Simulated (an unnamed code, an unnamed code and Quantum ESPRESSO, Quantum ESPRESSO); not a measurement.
# NiPSe3: Hubbard U from linear response

Wanted: U for Ni in NiPSe3 without fitting to experiment.

Method: functionals named at each step; plane waves, U on orthogonalised atomic orbitals unless named otherwise, collinear spin, no spin–orbit coupling, in the unnamed code and Quantum ESPRESSO 7.5.

### Step 1. The starting structure

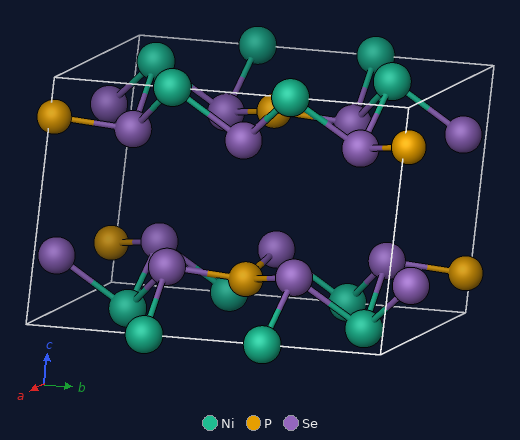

The starting structure, seen slightly off an axis (nickel teal, phosphorus orange, selenium purple). This picture shows the conventional cell, with its axes. Some periodic images of atoms are drawn too.

The cell comes from a database of computed structures, and need not be the one that the compound takes in experiment.

### Step 2. The reference order

The response depends on the magnetic state, so a state is chosen first, with a typed U.

2 starts were run under PBE with U = 5.7 eV on Ni d, ortho-atomic projectors, Quantum ESPRESSO with GBRV potentials; the lowest per atom is taken, and its run is shown. Energies are taken at zero occupation width.

pw.in reads:

```
&control
  calculation = 'scf'
  prefix = 'pw'
  outdir = './tmp/'
  pseudo_dir = './pseudo/'
  verbosity = 'low'
/
&system
  ibrav = 0
  nat = 10
  ntyp = 4
  ecutwfc = 45
  ecutrho = 360
  nbnd = 55
  occupations = 'smearing'
  smearing = 'fd'
  degauss = 0.00367493
  nspin = 2
  starting_magnetization(1) = 0.1111
  starting_magnetization(2) = -0.1111
/
&electrons
  conv_thr = 2.5e-08
  electron_maxstep = 120
  mixing_beta = 0.3
  mixing_mode = 'plain'
/
ATOMIC_SPECIES
  Ni1 58.6934 Ni.upf
  Ni2 58.6934 Ni.upf
  P 30.9738 P.upf
  Se 78.9710 Se.upf
CELL_PARAMETERS angstrom
  3.08018100 -5.33839600 0.00000000
  3.08018100 5.33839600 0.00000000
  -2.04752300 0.00000000 6.62303900
ATOMIC_POSITIONS crystal
  Ni1 0.33335100 0.66664900 0.00000000
  Ni2 0.66664900 0.33335100 0.00000000
  P 0.94358700 0.94358700 0.83079600
  P 0.05641300 0.05641300 0.16920400
  Se 0.28155000 0.28155000 0.76885100
  Se 0.71845000 0.71845000 0.23114900
  Se 0.92275600 0.56445400 0.76895200
  Se 0.56445400 0.92275600 0.76895200
  Se 0.07724400 0.43554600 0.23104800
  Se 0.43554600 0.07724400 0.23104800
K_POINTS automatic
  4 4 3 0 0 0
HUBBARD {ortho-atomic}
U Ni1-3d 5.7
U Ni2-3d 5.7
```

Launch:

```bash
OMP_NUM_THREADS=1 mpirun -n 8 pw.x -nk 8 -in pw.in > pw.out
```

The program printed:

```text
Program PWSCF v.7.5 starts
[...]
unit-cell volume          =    1469.8429 (a.u.)^3
     number of atoms/cell      =           10
[...]
number of electrons       =        82.00
     number of Kohn-Sham states=           55
     kinetic-energy cutoff     =      45.0000  Ry
     charge density cutoff     =     360.0000  Ry
     scf convergence threshold =      2.5E-08
[...]
Exchange-correlation= SLA  PW   PBE  PBE
[...]
Hubbard projectors: ortho-atomic
     Hubbard parameters of DFT+U (Dudarev formulation) in eV:
[...]
atomic species   magnetization
[...]
2 Sym. Ops. (no inversion) found
[...]
number of k points=    17  Fermi-Dirac smearing, width (Ry)=  0.0037
[...]
Number of occupied Hubbard levels =   16.0000
     Atomic wfc used for Hubbard projectors are orthogonalized
[...]
iteration #  1     ecut=    45.00 Ry     beta= 0.30
[...]
Number of occupied Hubbard levels =   10.4067
     total energy              =    -969.66168187 Ry
     estimated scf accuracy    <      27.16856395 Ry
     total magnetization       =     0.00 Bohr mag/cell
     absolute magnetization    =     7.45 Bohr mag/cell
     iteration #  2     ecut=    45.00 Ry     beta= 0.30
[...]
total energy              =    -977.37955173 Ry
     estimated scf accuracy    <      27.62127005 Ry
     total magnetization       =    -0.00 Bohr mag/cell
[...]
k = 0.5002 0.0000-0.1555 (  7501 PWs)   bands (ev):
[...]
k =-0.2501-0.4329-0.0773 (  7492 PWs)   bands (ev):
[...]
k =-0.2501-0.4329 0.2329 (  7486 PWs)   bands (ev):
[...]
k =-0.2501-0.4329-0.3875 (  7497 PWs)   bands (ev):
[...]
k = 0.0000-0.2886 0.0000 (  7486 PWs)   bands (ev):
[...]
k = 0.0000-0.2886 0.3102 (  7507 PWs)   bands (ev):
[...]
k =-1.0005 0.0000-0.3093 (  7462 PWs)   bands (ev):
[...]
10.2856  11.0607  11.0631  12.3363  12.6836  13.0220  13.1656
          k =-1.0005 0.0000 0.0009 (  7476 PWs)   bands (ev):
[...]
3.9516   4.2770   4.4251   4.6645   4.7712   5.1175   5.4215   6.0172
     6.1956   7.9633   8.0332   8.4916   8.6557   9.4793   9.9124  10.0158
    10.4420  10.9725  11.6644  12.5596  12.8509  12.9874  13.3438
     the Fermi energy is     7.2013 ev
!    total energy              =    -979.02083867 Ry
     estimated scf accuracy    <       0.00000001 Ry
     smearing contrib. (-TS)   =      -0.00000008 Ry
     internal energy E=F+TS    =    -979.02083859 Ry
     The total energy is F=E-TS. E is the sum of the following terms:
     one-electron contribution =    -803.02876690 Ry
     hartree contribution      =     433.84948449 Ry
     xc contribution           =    -261.37586574 Ry
     ewald contribution        =    -348.70158704 Ry
     Hubbard energy            =       0.23589660 Ry
     total magnetization       =    -0.00 Bohr mag/cell
     absolute magnetization    =     3.51 Bohr mag/cell
     convergence has been achieved in  20 iterations
=------------------------------------------------------------------------------=
   JOB DONE.
=------------------------------------------------------------------------------=
```

Run time: 2.2 min. Hardware: 8 MPI ranks of Arm Neoverse V1, shared host; peak memory 2.1 GiB.

| start | atoms | final state | energy (meV an atom) |
| --- | --- | --- | --- |
| parallel ++ | 10 | ferromagnetic | 8.5 |
| compensated +− | 10 | antiferromagnetic | 0.0 |

Spin moment in the sphere by atom:

| atom | spin moment in the sphere (μB) |
| --- | --- |
| Ni1 | 1.38 |
| Ni2 | -1.38 |
| P3 | 0.00 |
| P4 | 0.00 |
| Se5 | 0.00 |
| Se6 | 0.00 |
| Se7 | 0.00 |
| Se8 | 0.00 |
| Se9 | 0.00 |
| Se10 | 0.00 |

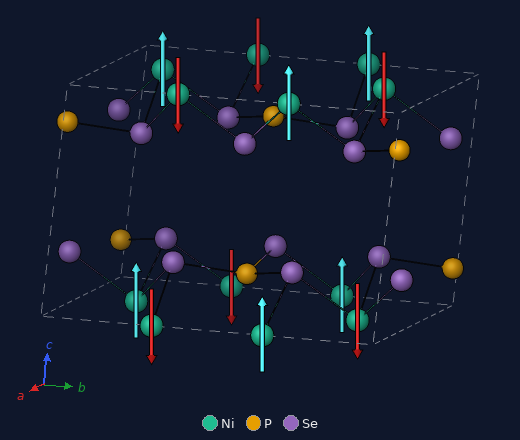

Spin moment in the sphere as arrows, the longest 1.38 μB. Up and down stand for the sign. Arrows give size and sign along the axis of quantisation, drawn up and down the page. The two directions have two colours. Some periodic images of atoms are drawn too.

### Step 3. Reference state for the response (PBE, q = 0 alone, QE, GBRV)

The response needs a tightly converged ground state with the Hubbard machinery on and a vanishing or chosen U.

The potential files are GBRV's for PBE; pw.x takes the functional from them.

Changes to pw.in since step 2:

```diff
@@ -18,7 +18,7 @@
   nspin = 2
-  starting_magnetization(1) = 0.1111
-  starting_magnetization(2) = -0.1111
+  starting_magnetization(1) = 0.0833
+  starting_magnetization(2) = -0.0833
 /
 &electrons
-  conv_thr = 2.5e-08
+  conv_thr = 2.5e-11
   electron_maxstep = 120
@@ -50,3 +50,3 @@
 HUBBARD {ortho-atomic}
-U Ni1-3d 5.7
-U Ni2-3d 5.7
+U Ni1-3d 1e-08
+U Ni2-3d 1e-08
```

The program printed:

```text
[banner, memory and clock lines left out]
Program PWSCF v.7.5 starts
[...]
unit-cell volume          =    1469.8429 (a.u.)^3
     number of atoms/cell      =           10
[...]
number of electrons       =        82.00
     number of Kohn-Sham states=           55
     kinetic-energy cutoff     =      45.0000  Ry
     charge density cutoff     =     360.0000  Ry
     scf convergence threshold =      2.5E-11
[...]
Exchange-correlation= SLA  PW   PBE  PBE
[...]
Hubbard projectors: ortho-atomic
     Hubbard parameters of DFT+U (Dudarev formulation) in eV:
[...]
atomic species   magnetization
[...]
2 Sym. Ops. (no inversion) found
[...]
number of k points=    17  Fermi-Dirac smearing, width (Ry)=  0.0037
[...]
Number of occupied Hubbard levels =   16.0000
     Atomic wfc used for Hubbard projectors are orthogonalized
[...]
iteration #  1     ecut=    45.00 Ry     beta= 0.30
[...]
Number of occupied Hubbard levels =    6.9315
     total energy              =    -958.89740670 Ry
     estimated scf accuracy    <      50.79684522 Ry
     total magnetization       =     0.00 Bohr mag/cell
     absolute magnetization    =     2.66 Bohr mag/cell
     iteration #  2     ecut=    45.00 Ry     beta= 0.30
[...]
total energy              =    -979.15245629 Ry
     estimated scf accuracy    <      50.08778226 Ry
[...]
k = 0.5002 0.0000 0.1546 (  7489 PWs)   bands (ev):
[...]
k = 0.5002 0.0000 0.4648 (  7482 PWs)   bands (ev):
[...]
k = 0.5002 0.0000-0.1555 (  7501 PWs)   bands (ev):
[...]
k =-0.2501-0.4329-0.0773 (  7492 PWs)   bands (ev):
[...]
k =-0.2501-0.4329 0.2329 (  7486 PWs)   bands (ev):
[...]
k =-0.2501-0.4329-0.3875 (  7497 PWs)   bands (ev):
[...]
k = 0.0000-0.2886 0.0000 (  7486 PWs)   bands (ev):
[...]
k = 0.0000-0.2886 0.3102 (  7507 PWs)   bands (ev):
[...]
k =-1.0005 0.0000-0.3093 (  7462 PWs)   bands (ev):
[...]
10.2296  11.0698  11.0702  12.3453  12.7392  13.0342  13.1799
          k =-1.0005 0.0000 0.0009 (  7476 PWs)   bands (ev):
[...]
5.0020   5.0642   5.2698   5.3468   5.6695   5.7821   5.9609   6.4944
     6.7528   7.5007   7.5779   8.3471   8.6820   9.4635   9.9449  10.0503
    10.3965  10.9793  11.6820  12.5757  12.8512  13.0380  13.3511
     the Fermi energy is     7.1983 ev
!    total energy              =    -979.31271618 Ry
     estimated scf accuracy    <          1.2E-11 Ry
     smearing contrib. (-TS)   =      -0.00071863 Ry
     internal energy E=F+TS    =    -979.31199755 Ry
     The total energy is F=E-TS. E is the sum of the following terms:
     one-electron contribution =    -804.02455348 Ry
     hartree contribution      =     434.61568995 Ry
     xc contribution           =    -261.20154698 Ry
     ewald contribution        =    -348.70158704 Ry
     Hubbard energy            =       0.00000000 Ry
     total magnetization       =     0.00 Bohr mag/cell
     absolute magnetization    =     2.61 Bohr mag/cell
     convergence has been achieved in  23 iterations
```

It took 2.6 min on 8 MPI ranks; peak memory 2.1 GiB; 21 min of CPU time.

This step gave:

```yaml
magnetization: 0 μB
final_state: antiferromagnetic
largest_moment: 0.91 μB
```

The largest moment is 0.91 μB here against 1.38 μB in the state chosen above, so the response is measured on a state that differs from it.

### Step 4. Reference state for the response, fixed occupations (PBE, q = 0 alone, QE, GBRV)

hp.x divides by the density of states at the Fermi energy when occupations are smeared, so a state with whole occupations is run again with fixed ones.

Changes to pw.in since step 3:

```diff
@@ -14,8 +14,5 @@
   nbnd = 55
-  occupations = 'smearing'
-  smearing = 'fd'
-  degauss = 0.00367493
+  occupations = 'fixed'
+  tot_magnetization = 0
   nspin = 2
-  starting_magnetization(1) = 0.0833
-  starting_magnetization(2) = -0.0833
 /
@@ -26,2 +23,4 @@
   mixing_mode = 'plain'
+  startingpot = 'file'
+  startingwfc = 'file'
 /
```

The program printed:

```text
[banner, memory and clock lines left out]
Program PWSCF v.7.5 starts
[...]
unit-cell volume          =    1469.8429 (a.u.)^3
     number of atoms/cell      =           10
[...]
number of electrons       =        82.00 (up:  41.00, down:  41.00)
     number of Kohn-Sham states=           55
     kinetic-energy cutoff     =      45.0000  Ry
     charge density cutoff     =     360.0000  Ry
     scf convergence threshold =      2.5E-11
[...]
Exchange-correlation= SLA  PW   PBE  PBE
[...]
Hubbard projectors: ortho-atomic
     Hubbard parameters of DFT+U (Dudarev formulation) in eV:
[...]
atomic species   magnetization
[...]
2 Sym. Ops. (no inversion) found
[...]
number of k points=    17
[...]
Number of occupied Hubbard levels =   17.2789
     Atomic wfc used for Hubbard projectors are orthogonalized
[...]
iteration #  1     ecut=    45.00 Ry     beta= 0.30
[...]
Number of occupied Hubbard levels =   17.2740
[...]
total energy              =    -979.31251333 Ry
     estimated scf accuracy    <       0.00001827 Ry
     total magnetization       =    -0.00 Bohr mag/cell
     absolute magnetization    =     2.64 Bohr mag/cell
     iteration #  2     ecut=    45.00 Ry     beta= 0.30
[...]
total energy              =    -979.31251314 Ry
     estimated scf accuracy    <       0.00003212 Ry
     total magnetization       =    -0.00 Bohr mag/cell
[...]
k =-0.5002-0.2886-0.1546 (  7474 PWs)   bands (ev):
[...]
k =-0.5002-0.2886 0.1555 (  7487 PWs)   bands (ev):
[...]
k = 0.5002 0.0000 0.1546 (  7489 PWs)   bands (ev):
[...]
k = 0.5002 0.0000 0.4648 (  7482 PWs)   bands (ev):
[...]
k = 0.5002 0.0000-0.1555 (  7501 PWs)   bands (ev):
[...]
k =-0.2501-0.4329-0.0773 (  7492 PWs)   bands (ev):
[...]
k =-0.2501-0.4329 0.2329 (  7486 PWs)   bands (ev):
[...]
k =-0.2501-0.4329-0.3875 (  7497 PWs)   bands (ev):
[...]
k = 0.0000-0.2886 0.0000 (  7486 PWs)   bands (ev):
[...]
k = 0.0000-0.2886 0.3102 (  7507 PWs)   bands (ev):
[...]
k =-1.0005 0.0000-0.3093 (  7462 PWs)   bands (ev):
[...]
10.2301  11.0698  11.0705  12.3459  12.7390  13.0340  13.1800
          k =-1.0005 0.0000 0.0009 (  7476 PWs)   bands (ev):
[...]
4.9954   5.0579   5.2636   5.3423   5.6645   5.7785   5.9575   6.4888
     6.7471   7.5014   7.5798   8.3478   8.6815   9.4645   9.9451  10.0505
    10.3969  10.9796  11.6818  12.5758  12.8510  13.0381  13.3510
     highest occupied, lowest unoccupied level (ev):     7.1316    7.3336
!    total energy              =    -979.31252220 Ry
     estimated scf accuracy    <          6.9E-12 Ry
     The total energy is the sum of the following terms:
     one-electron contribution =    -804.00306023 Ry
     hartree contribution      =     434.59593559 Ry
     xc contribution           =    -261.20381052 Ry
     ewald contribution        =    -348.70158704 Ry
     Hubbard energy            =       0.00000000 Ry
     total magnetization       =     0.00 Bohr mag/cell
     absolute magnetization    =     2.66 Bohr mag/cell
     convergence has been achieved in  12 iterations
```

Elapsed: 75 s, on 8 MPI ranks; peak memory 2.3 GiB.

Read from the output:

```yaml
magnetization: 0 μB
final_state: antiferromagnetic
largest_moment: 0.924 μB
```

The largest moment is 0.92 μB here against 1.38 μB in the state chosen above, so the response is measured on a state that differs from it.

### Step 5. PBE, q = 0 alone, QE, GBRV

The cheapest recipe shifts the site in the one cell. hp.x does this by perturbation theory on a saved ground state with a vanishing U.

hp.in reads:

```
&inputhp
  prefix = 'pw'
  outdir = './tmp/'
  nq1 = 1, nq2 = 1, nq3 = 1
  conv_thr_chi = 1.0e-06
  iverbosity = 2
/
```

Launch:

```bash
OMP_NUM_THREADS=1 mpirun -n 8 hp.x -nk 8 -in hp.in > hp.out
```

The program printed:

```text
Program HP v.7.5 starts
[...]
Calculation of Hubbard parameters using the HP code based on DFPT
[...]
Exchange-correlation= PBE
[...]
unit-cell volume          =     1469.8429 (a.u.)^3
     number of atoms/cell      =            10
[...]
Input Hubbard parameters (in eV):
[...]
The grid of q-points ( 1, 1, 1)  (  1 q-points ) :
[...]
Calculation for q #   1 = (   0.0000000   0.0000000   0.0000000 )
[...]
G cutoff = 1236.9835  ( 169519 G-vectors)     FFT grid: ( 72, 72, 80)
     G cutoff =  618.4918  (  59861 G-vectors)  smooth grid: ( 50, 50, 60)
[...]
Atomic wfc used for the projector on the Hubbard manifold are orthogonalized
[...]
atom #  1   q point #   1   iter #   1
      chi:   1  -0.5409045600
      chi:   2   0.1397179595
[...]
atom #  1   q point #   1   iter #   2
      chi:   1   1.4426280654   residue:    1.9835326254
      chi:   2  -0.8580401659   residue:    0.9977581254
[...]
atom #  1   q point #   1   iter #   3
      chi:   1  -0.0921836335   residue:    1.5348116989
[...]
atom #  1   q point #   1   iter #  12
      chi:   1  -0.1060548671   residue:    0.0000513362
      chi:   2  -0.0009409132   residue:    0.0000025866
[...]
atom #  1   q point #   1   iter #  13
```

It took 13 min on 8 MPI ranks; peak memory 3.1 GiB.

The run was stopped unfinished when the time set aside for it ran out, so what it printed is not taken as a result.

### Step 6. Reference state for the response (PBE, q = 0 alone, QE, GBRV)

The response needs a tightly converged ground state with the Hubbard machinery on and a vanishing or chosen U.

Changes to pw.in since step 4:

```diff
@@ -14,5 +14,8 @@
   nbnd = 55
-  occupations = 'fixed'
-  tot_magnetization = 0
+  occupations = 'smearing'
+  smearing = 'fd'
+  degauss = 0.00367493
   nspin = 2
+  starting_magnetization(1) = 0.0833
+  starting_magnetization(2) = -0.0833
 /
@@ -23,4 +26,2 @@
   mixing_mode = 'plain'
-  startingpot = 'file'
-  startingwfc = 'file'
 /
```

Launch:

```bash
OMP_NUM_THREADS=1 mpirun -n 8 pw.x -nk 8 -in pw.in > pw.out
```

The program printed:

```text
[banner, memory and clock lines left out]
Program PWSCF v.7.5 starts
[...]
unit-cell volume          =    1469.8429 (a.u.)^3
     number of atoms/cell      =           10
[...]
number of electrons       =        82.00
     number of Kohn-Sham states=           55
     kinetic-energy cutoff     =      45.0000  Ry
     charge density cutoff     =     360.0000  Ry
     scf convergence threshold =      2.5E-11
[...]
Exchange-correlation= SLA  PW   PBE  PBE
[...]
Hubbard projectors: ortho-atomic
     Hubbard parameters of DFT+U (Dudarev formulation) in eV:
[...]
atomic species   magnetization
[...]
2 Sym. Ops. (no inversion) found
[...]
number of k points=    17  Fermi-Dirac smearing, width (Ry)=  0.0037
[...]
Number of occupied Hubbard levels =   16.0000
     Atomic wfc used for Hubbard projectors are orthogonalized
[...]
iteration #  1     ecut=    45.00 Ry     beta= 0.30
[...]
Number of occupied Hubbard levels =    6.9315
     total energy              =    -958.89740670 Ry
     estimated scf accuracy    <      50.79684522 Ry
     total magnetization       =     0.00 Bohr mag/cell
     absolute magnetization    =     2.66 Bohr mag/cell
     iteration #  2     ecut=    45.00 Ry     beta= 0.30
[...]
total energy              =    -979.15245629 Ry
     estimated scf accuracy    <      50.08778226 Ry
[...]
k = 0.5002 0.0000 0.1546 (  7489 PWs)   bands (ev):
[...]
k = 0.5002 0.0000 0.4648 (  7482 PWs)   bands (ev):
[...]
k = 0.5002 0.0000-0.1555 (  7501 PWs)   bands (ev):
[...]
k =-0.2501-0.4329-0.0773 (  7492 PWs)   bands (ev):
[...]
k =-0.2501-0.4329 0.2329 (  7486 PWs)   bands (ev):
[...]
k =-0.2501-0.4329-0.3875 (  7497 PWs)   bands (ev):
[...]
k = 0.0000-0.2886 0.0000 (  7486 PWs)   bands (ev):
[...]
k = 0.0000-0.2886 0.3102 (  7507 PWs)   bands (ev):
[...]
k =-1.0005 0.0000-0.3093 (  7462 PWs)   bands (ev):
[...]
10.2296  11.0698  11.0702  12.3453  12.7392  13.0342  13.1799
          k =-1.0005 0.0000 0.0009 (  7476 PWs)   bands (ev):
[...]
5.0020   5.0642   5.2698   5.3468   5.6695   5.7821   5.9609   6.4944
     6.7528   7.5007   7.5779   8.3471   8.6820   9.4635   9.9449  10.0503
    10.3965  10.9793  11.6820  12.5757  12.8512  13.0380  13.3511
     the Fermi energy is     7.1983 ev
!    total energy              =    -979.31271618 Ry
     estimated scf accuracy    <          1.2E-11 Ry
     smearing contrib. (-TS)   =      -0.00071863 Ry
     internal energy E=F+TS    =    -979.31199755 Ry
     The total energy is F=E-TS. E is the sum of the following terms:
     one-electron contribution =    -804.02455348 Ry
     hartree contribution      =     434.61568995 Ry
     xc contribution           =    -261.20154698 Ry
     ewald contribution        =    -348.70158704 Ry
     Hubbard energy            =       0.00000000 Ry
     total magnetization       =     0.00 Bohr mag/cell
     absolute magnetization    =     2.61 Bohr mag/cell
     convergence has been achieved in  23 iterations
```

Run time: 2.6 min. Hardware: 8 MPI ranks; peak memory 2.1 GiB.

Read from the output:

```
magnetization  : 0 μB
final state    : antiferromagnetic
largest moment : 0.91 μB
```

The largest moment is 0.91 μB here against 1.38 μB in the state chosen above, so the response is measured on a state that differs from it.

(Continued in part 2 of 3.)

[Logs and program files are shortened in this print: banners, set-up blocks, solver, clock and traceback lines can be left out without a mark of their own.]

[Logs are printed without paths, hosts, clocks, repeated set-up lines and the standing remarks that a program may print on its own settings, such as how far it seeks lower states.]

[Hosts, paths, dates, database ids (printed as entryN), source tags and the programs' standing remarks are cut or masked in the printed files.]

[Where a cell is said to come from a database of computed structures, the database is the Materials Project.]
